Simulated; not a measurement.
# Band structure of Na₃Bi₂

A single layer of Na₃Bi₂ with a rectangular cell, 6.4 Å from its lowest to its highest nuclei, a = 3.405 Å and b = 4.867 Å in the plane. These bands were computed with PBEsol and spin–orbit coupling (a plane-wave cutoff of 420 eV and 12 × 8 × 1 k-points). Zero is the Fermi level.

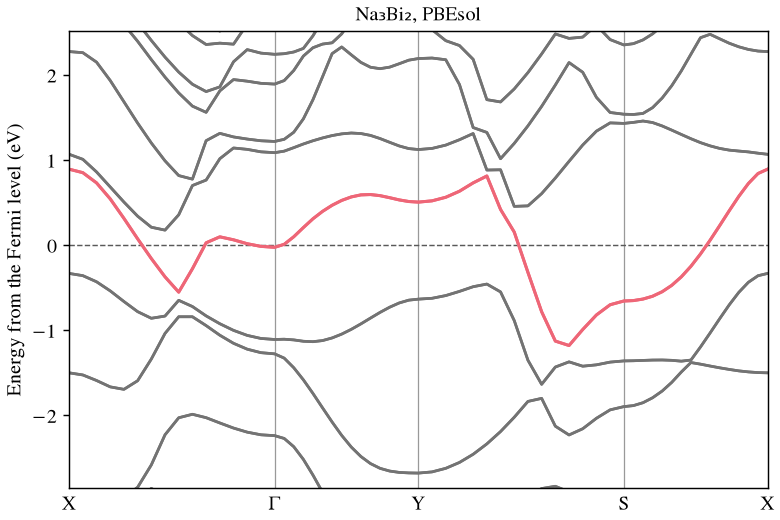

There is no gap: one band passes through the Fermi level on the path, each holding both spins. It runs from −1.18 eV between S and Y (about 27 % of the way from S) to 0.89 eV at X.

Run time: 7.8 min on 2 threads of Arm Neoverse V2, shared host (SCF and bands, PBEsol, spin-orbit, Na3Bi2, 5 atoms, k-mesh 12×8×1, cutoff 420 eV).
